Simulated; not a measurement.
# Screening in ZrSe2 (P-3m1)

Aim: the electronic dielectric constant of ZrSe2 (P-3m1) by perturbation theory, a sum over states and the RPA step of G0W0.

Calculated with an electronic-structure code; linear response on PBE, plane waves, PAW.

### Step 1. The starting structure

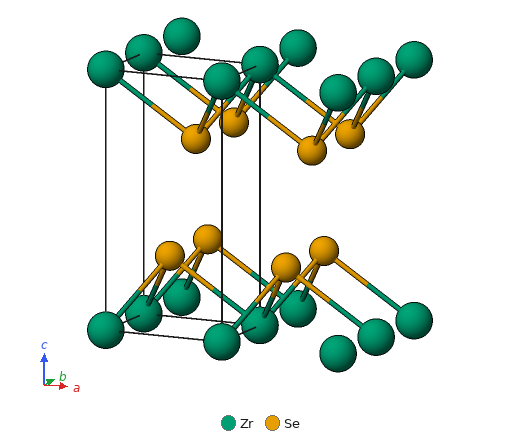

The starting structure, seen slightly off an axis (zirconium teal, selenium orange). 2×2×1 cells are drawn. Bonds to atoms that aren't drawn are left out. Some periodic images of atoms are drawn too.

Geometry: measured lattice cell, ions relaxed with PBE; the structure entry is the Materials Project's. The runs that relaxed it are not among those shown.

### Step 2. Response to a homogeneous field

The response to a uniform field gives ε∞, a yardstick for the screening that GW builds on its mesh.

This step: dielectric response by perturbation theory, PBE, plane waves, PAW; PAW set soft_1.

Contents of input.yaml:

```yaml
crystal:
  lattice:
    - [3.766, 0.0, 0.0]
    - [-1.883, 3.261452, 0.0]
    - [0.0, 0.0, 6.15]
  atoms:
    - { symbol: Zr, position: [0.0, 0.0, 0.0] }
    - { symbol: Se, position: [0.6666666667, 0.3333333333, 0.7419461872] }
    - { symbol: Se, position: [0.3333333333, 0.6666666667, 0.2580538128] }
kpoints:
  mp_grid: { grid: [6, 6, 4] }
hamiltonian:
  xc: pbe
  pseudopotentials: { kind: paw, paw: { folder: soft_1 } }
scf:
  occupations: { method: fixed }
dielectric: {}
```

On the command line:

```sh
$ dft run input.yaml --threads 3 --pin off --max-ram 92160MiB --backend cuda --events-out ev --progress --plain --runs-dir out --devices 1 --max-vram 13GiB
```

Numbers of over 12 decimals in the logs are rounded to 6 here.

Output:

```text
GPUs: using 1 of 1 available (devices: 1).
Engine: dft, x86_64-unknown-linux-gnu
Pseudopotentials: kind: paw
Pseudopotential: Zr, paw, valence charge 12, recommended cutoff 420 eV (normal), soft_1/Zr.paw
Pseudopotential: Se, paw, valence charge 16, recommended cutoff 420 eV (normal), soft_1/Se.paw
Functional definition: PBE
  parameter kappa = 0.804
  parameter beta = 0.066725
  exchange = pbe_x(kappa = kappa, mu = beta*pi^2/3)
  correlation = pbe_c(beta = beta)
device memory: the entry about to start is reckoned to put 1.6 GiB on a device that reports 44.4 GiB free (of which the cap on the GPU budget leaves the run 13.0 GiB)
GPU FFT provider: cuFFT
GPU libraries: cuBLAS 13.8.2, cuFFT 12.4.0, cuSOLVER 12.3.4
Crystal: 3 atoms, lattice volume = 75.538 Å³
Basis set: ecut = 420 eV, 1473 PW (Γ), exchange–correlation on 54×54×90 points (8 copies of the dense FFT grid, shifted against one another)
Bands: 27, of which v1, the nominal top of the filled ones, is band 22 counted from 1 (21 counted from 0)
Symmetry: 12 space group operations
k-points: 47 of 144 (irreducible under 2 space group operations, time reversal used)
Non-local potential: Zr, projectors of the file, l = 0: 3, l = 1: 2, l = 2: 2, l = 3: 1
Non-local potential: Se, projectors of the file, l = 0: 2, l = 1: 2, l = 2: 3, l = 3: 1
PAW form: soft (Blöchl's): semilocal exchange-correlation on the pseudo side does not see the compensation charge
PAW one-centre angular grid: Zr, 590 points (default); XC on 64 Gauss nodes
PAW one-centre angular grid: Se, 590 points (default); XC on 64 Gauss nodes
Initial density: superposition of atomic densities (chi_scale 0.1, normalization cell, long waves kept (reshape's long-wave potential 0.07 eV rms))
Initial wavefunctions: pseudopotential atomic-orbital guess
GPU buffer pool allocated for 32805 grid points (all kernels)
GPU transforms: local potential and band sums: pruned to the plane-wave sphere, on 25×25×45
Functional: x = pbe(κ = 0.804, μ = 0.219515), c = pbe(β = 0.066725)
SCF iter   1: F=—  HF=-15129.164941 eV  |F-HF|=—  |Δ(HF+E_count)|=         —  Δρ=8.52e-2  dr2=2.20e1  ethr=3.10e-3  ⟨swp⟩=4.4  Hψ=4568  notcnv=0  defer=106
preconditioner: auto → Resta (q_TF=auto, 2.493 Å⁻¹)  ε∞=7.1  [insulator: Δε(μ)=0.000 eV  Ē_g=6.896 eV  n_scr=22 (ndim 8)  ℏωp=17.1 eV  f_vac=0.019  ε∞_Penn≈7.1]
SCF iter   2: F=—  HF=-15126.385686 eV  |F-HF|=—  |Δ(HF+E_count)|=    2.78e0  Δρ=3.13e-2  dr2=9.66e-1  ethr=3.10e-3  ⟨swp⟩=3.3  Hψ=2998  notcnv=0  defer=127
SCF iter   3: F=—  HF=-15126.141355 eV  |F-HF|=—  |Δ(HF+E_count)|=   2.44e-1  Δρ=1.77e-2  dr2=3.44e-1  ethr=2.19e-3  ⟨swp⟩=2.8  Hψ=2503  notcnv=0  defer=131
SCF iter   4: F=—  HF=-15126.066287 eV  |F-HF|=—  |Δ(HF+E_count)|=   7.51e-2  Δρ=3.71e-3  dr2=3.13e-2  ethr=7.81e-4  ⟨swp⟩=2.0  Hψ=1688  notcnv=0  defer=122
SCF iter   5: F=—  HF=-15126.059576 eV  |F-HF|=—  |Δ(HF+E_count)|=   6.71e-3  Δρ=2.22e-3  dr2=8.56e-3  ethr=7.11e-5  ⟨swp⟩=2.0  Hψ=2304  notcnv=0  defer=138
SCF iter   6: F=—  HF=-15126.060431 eV  |F-HF|=—  |Δ(HF+E_count)|=   8.55e-4  Δρ=7.29e-4  dr2=6.23e-4  ethr=1.95e-5  ⟨swp⟩=2.1  Hψ=1607  notcnv=0  defer=139
SCF iter   7: F=—  HF=-15126.060677 eV  |F-HF|=—  |Δ(HF+E_count)|=   2.46e-4  Δρ=1.45e-4  dr2=3.49e-5  ethr=1.42e-6  ⟨swp⟩=2.0  Hψ=1695  notcnv=0  defer=134
SCF iter   8: F=—  HF=-15126.060715 eV  |F-HF|=—  |Δ(HF+E_count)|=   3.80e-5  Δρ=5.75e-5  dr2=3.77e-6  ethr=7.94e-8  ⟨swp⟩=2.0  Hψ=1551  notcnv=0  defer=48
SCF iter   9: F=—  HF=-15126.060729 eV  |F-HF|=—  |Δ(HF+E_count)|=   1.40e-5  Δρ=1.77e-5  dr2=2.75e-7  ethr=8.56e-9  ⟨swp⟩=2.0  Hψ=1673  notcnv=0  defer=49
SCF iter  10: F=—  HF=-15126.060730 eV  |F-HF|=—  |Δ(HF+E_count)|=   2.06e-7  Δρ=6.19e-6  dr2=5.18e-8  ethr=6.24e-10  ⟨swp⟩=2.0  Hψ=1789  notcnv=0  defer=49
SCF iter  11: F=—  HF=-15126.060730 eV  |F-HF|=—  |Δ(HF+E_count)|=   1.70e-8  Δρ=1.13e-6  dr2=7.90e-10  ethr=1.18e-10  ⟨swp⟩=2.0  Hψ=1802  notcnv=0  defer=49
SCF iter  12: F=-15126.060730 eV  HF=-15126.060730 eV  |F-HF|=3.27e-11  |Δ(HF+E_count)|=  6.29e-10  Δρ=2.12e-7  dr2=3.19e-11  ethr=1.00e-12  ⟨swp⟩=9.2  Hψ=5104  notcnv=0
SCF 1 converged in 12 iterations: F = -15126.060730 eV  dr2 = 3.19e-11
  greatest PAW one-centre occupation: 1.000 electrons in one spin orbital (limit 2), on the Se atom at site 2 (counted from 0), in its partial waves of l = 2
the response reads at least the filled bands of the reference SCF and the lowest empty band at each k-point, and that SCF's band table does not vouch for those bands. The notice of the band table in this run's record says why
device memory: the entry about to start is reckoned to put 0.4 GiB on a device that reports 39.6 GiB free (of which the cap on the GPU budget leaves the run 13.0 GiB)
NSCF: frozen V_eff on 1 k-points
device memory: the entry about to start is reckoned to put 0.4 GiB on a device that reports 39.6 GiB free (of which the cap on the GPU budget leaves the run 13.0 GiB)
NSCF: frozen V_eff on 1 k-points
device memory: the entry about to start is reckoned to put 0.4 GiB on a device that reports 40.2 GiB free (of which the cap on the GPU budget leaves the run 13.0 GiB)
NSCF: frozen V_eff on 1 k-points
device memory: the entry about to start is reckoned to put 0.4 GiB on a device that reports 40.2 GiB free (of which the cap on the GPU budget leaves the run 13.0 GiB)
NSCF: frozen V_eff on 1 k-points
device memory: the entry about to start is reckoned to put 0.4 GiB on a device that reports 40.1 GiB free (of which the cap on the GPU budget leaves the run 13.0 GiB)
NSCF: frozen V_eff on 1 k-points
device memory: the entry about to start is reckoned to put 0.4 GiB on a device that reports 40.5 GiB free (of which the cap on the GPU budget leaves the run 13.0 GiB)
NSCF: frozen V_eff on 1 k-points
device memory: the entry about to start is reckoned to put 0.4 GiB on a device that reports 42.1 GiB free (of which the cap on the GPU budget leaves the run 13.0 GiB)
NSCF: frozen V_eff on 1 k-points
device memory: the entry about to start is reckoned to put 0.4 GiB on a device that reports 42.2 GiB free (of which the cap on the GPU budget leaves the run 13.0 GiB)
NSCF: frozen V_eff on 1 k-points
device memory: the entry about to start is reckoned to put 0.4 GiB on a device that reports 42.2 GiB free (of which the cap on the GPU budget leaves the run 13.0 GiB)
NSCF: frozen V_eff on 1 k-points
device memory: the entry about to start is reckoned to put 0.4 GiB on a device that reports 41.9 GiB free (of which the cap on the GPU budget leaves the run 13.0 GiB)
NSCF: frozen V_eff on 1 k-points
[...]
NSCF: frozen V_eff on 1 k-points
device memory: the entry about to start is reckoned to put 0.4 GiB on a device that reports 37.5 GiB free (of which the cap on the GPU budget leaves the run 13.0 GiB)
NSCF: frozen V_eff on 1 k-points
device memory: the entry about to start is reckoned to put 0.4 GiB on a device that reports 37.5 GiB free (of which the cap on the GPU budget leaves the run 13.0 GiB)
NSCF: frozen V_eff on 1 k-points
[...]
NSCF: frozen V_eff on 1 k-points
[...]
NSCF: frozen V_eff on 1 k-points
[...]
NSCF: frozen V_eff on 1 k-points
[...]
NSCF: frozen V_eff on 1 k-points
device memory: the entry about to start is reckoned to put 0.4 GiB on a device that reports 34.5 GiB free (of which the cap on the GPU budget leaves the run 13.0 GiB)
NSCF: frozen V_eff on 1 k-points
device memory: the entry about to start is reckoned to put 0.4 GiB on a device that reports 34.5 GiB free (of which the cap on the GPU budget leaves the run 13.0 GiB)
NSCF: frozen V_eff on 1 k-points
device memory: the entry about to start is reckoned to put 0.4 GiB on a device that reports 34.6 GiB free (of which the cap on the GPU budget leaves the run 13.0 GiB)
NSCF: frozen V_eff on 1 k-points
device memory: the entry about to start is reckoned to put 0.4 GiB on a device that reports 34.5 GiB free (of which the cap on the GPU budget leaves the run 13.0 GiB)
NSCF: frozen V_eff on 1 k-points
device memory: the entry about to start is reckoned to put 0.4 GiB on a device that reports 34.5 GiB free (of which the cap on the GPU budget leaves the run 13.0 GiB)
NSCF: frozen V_eff on 1 k-points
device memory: the entry about to start is reckoned to put 0.4 GiB on a device that reports 35.1 GiB free (of which the cap on the GPU budget leaves the run 13.0 GiB)
NSCF: frozen V_eff on 1 k-points
device memory: the entry about to start is reckoned to put 0.4 GiB on a device that reports 34.5 GiB free (of which the cap on the GPU budget leaves the run 13.0 GiB)
NSCF: frozen V_eff on 1 k-points
device memory: the entry about to start is reckoned to put 0.4 GiB on a device that reports 34.5 GiB free (of which the cap on the GPU budget leaves the run 13.0 GiB)
NSCF: frozen V_eff on 1 k-points
device memory: the entry about to start is reckoned to put 0.1 GiB on a device that reports 36.6 GiB free (of which the cap on the GPU budget leaves the run 13.0 GiB)
device memory: the entry about to start is reckoned to put 1.0 GiB on a device that reports 34.5 GiB free (of which the cap on the GPU budget leaves the run 13.0 GiB)
DFPT response loops at Γ: preconditioner auto → Resta (q_TF=auto, 2.493 Å⁻¹)  ε∞=17.4 (no band partly filled); β = 1.00, the filter's whole step (`scf.mixing.beta` (0.50) is not read by the response loops at its default; to damp them type it under 1.00, their step now; it binds the ground state too); Broyden in place of MSR1
── the response to a field inside a basis, on 14×14×8 k-points: an SCF that follows is theirs, and a resumed run solves both again ──
device memory: the entry about to start is reckoned to put 0.6 GiB on a device that reports 28.4 GiB free (of which the cap on the GPU budget leaves the run 13.0 GiB)
GPU FFT provider: cuFFT
GPU libraries: cuBLAS 13.8.2, cuFFT 12.4.0, cuSOLVER 12.3.4
Bands: 23, of which v1, the nominal top of the filled ones, is band 22 counted from 1 (21 counted from 0)
k-points: 420 of 1568 (irreducible under 4 space group operations)
Initial density: handed on by an earlier stage of this run
Initial wavefunctions: pseudopotential atomic-orbital guess (no wavefunctions were taken with the density)
GPU buffer pool allocated for 32805 grid points (all kernels)
GPU transforms: band sums: pruned to the plane-wave sphere, on 25×25×45
Eigensolver: Dense (420 Hₖ)
SCF iter   1: F=—  HF=-15126.077296 eV  |F-HF|=—  |Δ(HF+E_count)|=         —  Δρ=7.47e-4  dr2=8.76e-4  ethr=1.00e-1
preconditioner: auto → Resta (q_TF=auto, 2.493 Å⁻¹)  ε∞=9.0  [insulator: Δε(μ)=0.300 eV  Ē_g=6.036 eV  n_scr=22 (ndim 8)  ℏωp=17.1 eV  f_vac=0.047  ε∞_Penn≈9.0]
SCF iter   2: F=—  HF=-15126.077131 eV  |F-HF|=—  |Δ(HF+E_count)|=   1.64e-4  Δρ=2.67e-4  dr2=5.56e-5  ethr=1.99e-6
SCF iter   3: F=—  HF=-15126.077122 eV  |F-HF|=—  |Δ(HF+E_count)|=   8.83e-6  Δρ=1.29e-4  dr2=1.26e-5  ethr=1.26e-7
SCF iter   4: F=—  HF=-15126.077122 eV  |F-HF|=—  |Δ(HF+E_count)|=   1.70e-7  Δρ=2.94e-5  dr2=6.33e-7  ethr=2.87e-8
SCF iter   5: F=-15126.077122 eV  HF=-15126.077122 eV  |F-HF|=4.26e-8  |Δ(HF+E_count)|=   9.34e-8  Δρ=1.06e-5  dr2=8.48e-8  ethr=1.44e-9
SCF 1 converged in 5 iterations: F = -15126.077122 eV  dr2 = 8.48e-8
device memory: the entry about to start is reckoned to put 0.1 GiB (of the 0.5 GiB reckoned in all, the device holds 0.4 GiB already) on a device that reports 42.4 GiB free (of which the cap on the GPU budget leaves the run 12.6 GiB)
device memory: the entry about to start is reckoned to put 3.7 GiB on a device that reports 38.3 GiB free (of which the cap on the GPU budget leaves the run 12.9 GiB)
DFPT response loops at Γ: preconditioner auto → Resta (q_TF=auto, 2.493 Å⁻¹)  ε∞=13.8 (no band partly filled); β = 1.00, the filter's whole step (`scf.mixing.beta` (0.50) is not read by the response loops at its default; to damp them type it under 1.00, their step now; it binds the ground state too); Broyden in place of MSR1
WARN: field response: inside a basis, on 14×14×8 points, no mesh in reach settles it: take ε∞, Z* and everything formed from them with what they may err, as stated (eps_inf_uncertainty, zstar_uncertainty_e), and compare with field_mesh: kpoints on a denser kpoints.mp_grid
SCF converged after 12 iterations
Free energy (F): -15126.060730 eV
Harris-Foulkes:  -15126.060730 eV  (|F-HF|=3.27e-11)
Internal energy: -15126.060730 eV  (E = F + TS)
E sigma→0 (E₀):  -15126.060730 eV
Fermi energy:    8.837190 eV
--- Per-component energies (eV) ---
  E_band       = -895.053785
  E_kinetic    = 537.580918
  E_local      = -6182.489046  (includes V_loc(G=0)·N_el)
  E_nonlocal   = -636.144271
  E_hartree    = 3110.334672
  E_xc         = -326.082570
  E_vxc        = -365.027787  (∫ρ·V_xc dr)
  E_paw        = -7223.317908  (= ΣΔE_a)
  E_vpaw       = -469.642198  (= ΣTr[D̂ρ^β])
  E_aug_tail   = -0.000795  (compensation charges beyond the density's cutoff)
  E_ewald      = -4405.941730
  E_smearing   = -0.000000  (= −TS)
  E_closure    = -0.000000  (closes the sum)
  Σ components = -15126.060730   (vs F -15126.060730, Δ=0.00e0)
--- Band table (eV; the first three rows and the last of 47) ---
  k-point 0: bands = [... 18 lower, 6.1827, 8.8047, 8.8047, 8.8372, 9.8655, 9.8655, 10.2249, 12.9710, ... 1 higher]
  k-point 1: bands = [... 18 lower, 6.2120, 7.7274, 8.6989, 8.6989, 9.8501, 9.8501, 10.5618, 13.1923, ... 1 higher]
  k-point 2: bands = [... 18 lower, 6.2428, 6.5615, 8.5971, 8.5971, 9.8340, 9.8340, 10.6771, 13.4271, ... 1 higher]
  k-point 46: bands = [... 18 lower, 6.1197, 6.3844, 6.5635, 7.0886, 10.1312, 10.9567, 11.5919, 12.8620, ... 1 higher]
--- Dielectric response (ions clamped): 3 representative field directions + reference, inside a basis on a mesh of 1568 k-points (Σ response iterations 18) ---
  ε∞ (high-frequency dielectric tensor):
       16.500890    -0.000000     0.000000
        0.000000    16.500890     0.000000
        0.000000     0.000000     8.218763
  Born effective charges Z* (e; rows j = field, columns β = displacement):
    site 0:
         7.56186    0.00000    0.00000
         0.00000    7.56186    0.00000
         0.00000    0.00000    2.04539
    site 1:
        -3.78093   -0.00000   -0.00000
        -0.00000   -3.78093   -0.00000
        -0.00000   -0.00000   -1.02269
    site 2:
        -3.78093   -0.00000   -0.00000
        -0.00000   -3.78093   -0.00000
        -0.00000   -0.00000   -1.02269
  Z* charge neutrality: 5.452e-3 e pre-enforcement
  solved inside a basis spanned on kpoints, on 14×14×8 k-points, which do not settle them: ε∞ is read to err by 1.3e-1, Z* by 9.3e-2 e (field_mesh: kpoints solves on kpoints); Z* is corrected for what the basis lacks
```

It took 2.1 min on 1 × NVIDIA H100 80GB HBM3 (shared by 6 runs) with 3 threads of AMD EPYC 7R13 (Zen 3), shared host; peak memory 4.6 GiB.

The column dr2 measures how far the density is from self-consistency, as an energy; F and HF (Harris–Foulkes) agree once it is small.

This step gave:

- stated error of ε∞: 0.13

One over ε∞ averages 0.08, well under the quarter of exact exchange in PBE0, which by this rule of thumb may open the gap too far.

High-frequency dielectric tensor:

```
16.50  0.00  0.00
 0.00 16.50  0.00
 0.00  0.00  8.22
```

Born effective charge (e), principal values of the symmetric part by kind of site:

| atom | atoms with these values | low | middle | high | mean |
| --- | --- | --- | --- | --- | --- |
| Zr1 | 1 | 2.05 | 7.56 | 7.56 | 5.72 |
| Se2 | 2 | -3.78 | -3.78 | -1.02 | -2.86 |

In full for Zr1:

```
7.56 0.00 0.00
0.00 7.56 0.00
0.00 0.00 2.05
```

### Step 3. Independent-particle spectrum

The independent-particle spectrum shows where the oscillator strength lies, before excitons and local fields.

This step: independent-particle optics on PBE, plane waves, PAW; PAW set soft_1.

input.yaml, as its differences from that of step 2:

```diff
@@ -10,3 +10,3 @@
 kpoints:
-  mp_grid: { grid: [6, 6, 4] }
+  mp_grid: { grid: [12, 12, 4] }
 hamiltonian:
@@ -16,2 +16,4 @@
   occupations: { method: fixed }
-dielectric: {}
+  n_extra_bands: 51
+output:
+  optics: { e_range: [0, 25], de: 0.1, sigma: 0.2 }
```

Output:

```text
[...]
GPUs: using 1 of 1 available (devices: 1).
[...]
GPU FFT provider: cuFFT
GPU libraries: cuBLAS 13.8.2, cuFFT 12.4.0, cuSOLVER 12.3.4
Crystal: 3 atoms, lattice volume = 75.538 Å³
Basis set: ecut = 420 eV, 1473 PW (Γ)
Bands: 73, of which v1, the nominal top of the filled ones, is band 22 counted from 1 (21 counted from 0)
Symmetry: 12 space group operations
[...]
k-points: 69 of 576
[...]
GPU buffer pool allocated for 32805 grid points (all kernels)
[...]
SCF iter   1: F=—  HF=-15129.189580 eV  |F-HF|=—  |Δ(HF+E_count)|=         —  Δρ=8.55e-2  dr2=2.22e1  ethr=3.10e-3  ⟨swp⟩=4.0  Hψ=17059  notcnv=0  defer=3188
[...]
SCF iter  13: F=-15126.081211 eV  HF=-15126.081211 eV  |F-HF|=7.28e-12  |Δ(HF+E_count)|=  3.64e-12  Δρ=8.14e-8  dr2=7.54e-12  ethr=1.00e-12  ⟨swp⟩=11.3  Hψ=35123  notcnv=0
SCF 1 converged in 13 iterations: F = -15126.081211 eV  dr2 = 7.54e-12
[...]
Optics k sum: 0 of 69 k-points
Optics k sum: 4 of 69 k-points
[...]
Optics k sum: 69 of 69 k-points
[...]
SCF converged after 13 iterations
Free energy (F): -15126.081211 eV
[...]
Internal energy: -15126.081211 eV  (E = F + TS)
E sigma→0 (E₀):  -15126.081211 eV
Fermi energy:    8.830589 eV
[...]
--- Band table (eV; the first three rows and the last of 69) ---
  k-point 0: bands = [... 18 lower, 6.1822, 8.7974, 8.7974, 8.8306, 9.8748, 9.8748, 10.2343, 12.9728, ... 47 higher]
  k-point 1: bands = [... 18 lower, 6.2116, 7.7225, 8.6916, 8.6916, 9.8593, 9.8593, 10.5699, 13.1942, ... 47 higher]
  k-point 2: bands = [... 18 lower, 6.2426, 6.5558, 8.5898, 8.5898, 9.8432, 9.8432, 10.6850, 13.4290, ... 47 higher]
  k-point 68: bands = [... 18 lower, 5.4583, 6.2993, 6.7425, 6.7425, 10.6629, 10.9273, 10.9273, 13.7341, ... 47 higher]
```

The job ended after 1.9 min (1 × NVIDIA H100 80GB HBM3 (shared by 6 runs) with 3 threads; peak memory 1.7 GiB; 4.4 min of CPU time).

This step gave:

| Property | Result |
| --- | --- |
| ε∞ without local fields (xx, yy, zz) | 17.39, 17.39, 11.61 |
| electrons in the f-sum (xx, yy, zz) | 24.08, 24.08, 24.07 |
| bands in the explicit sum (the static value is completed to all bands) | 73 |

The sum gives ε∞ = 17.39 and 11.61 without local fields.

The ε₂ has structure finer than the step of the table below, so its rows give means over 2 eV, whole bins alone (the curve runs from 0 to 25 eV). Peaks (eV: height): xx=yy 1.8: 30.1, 5.2: 11.5; zz 1.5: 10.8, 5.4: 10.6, 7.4: 7.68.

Independent particles, no local fields, Gaussian width 0.2 eV. ε₂ against photon energy; means over each step:

| photon energy (eV) | xx=yy | zz |
| --- | --- | --- |
| 2 | 14.6 | 6.38 |
| 4 | 7.89 | 7.22 |
| 6 | 7.48 | 8.22 |
| 8 | 3.82 | 5.98 |
| 10 | 2.94 | 2.63 |
| 12 | 2.38 | 2.36 |
| 14 | 1.41 | 1.35 |
| 16 | 0.595 | 0.578 |
| 18 | 0.293 | 0.356 |
| 20 | 0.227 | 0.210 |
| 22 | 0.165 | 0.148 |
| 24 | 0.118 | 0.131 |

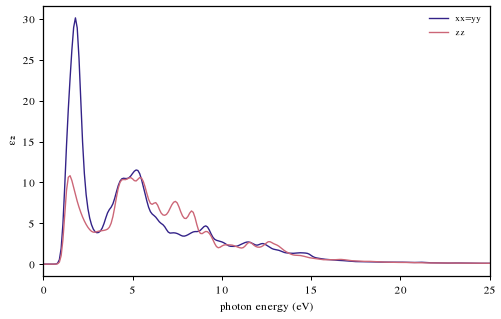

ε₂, plotted against photon energy.

[end of part 1 of 2]

[Paths, hosts, dates, memory and timing lines, banners, echoed tables and standing remarks are left out of the program output.]

[Logs are printed without paths, hosts, clocks, repeated set-up lines and the standing remarks that a program may print on its own settings, such as how far it seeks lower states.]

[Runs of the session that timed out or met a known fault of the program may be left out.]

[Cells called generated may have been cut or substituted from an entry of the Crystallography Open Database or the Materials Project.]

[Hosts, paths, dates, database ids (printed as entryN), source tags and the programs' standing remarks are cut or masked in the printed files.]
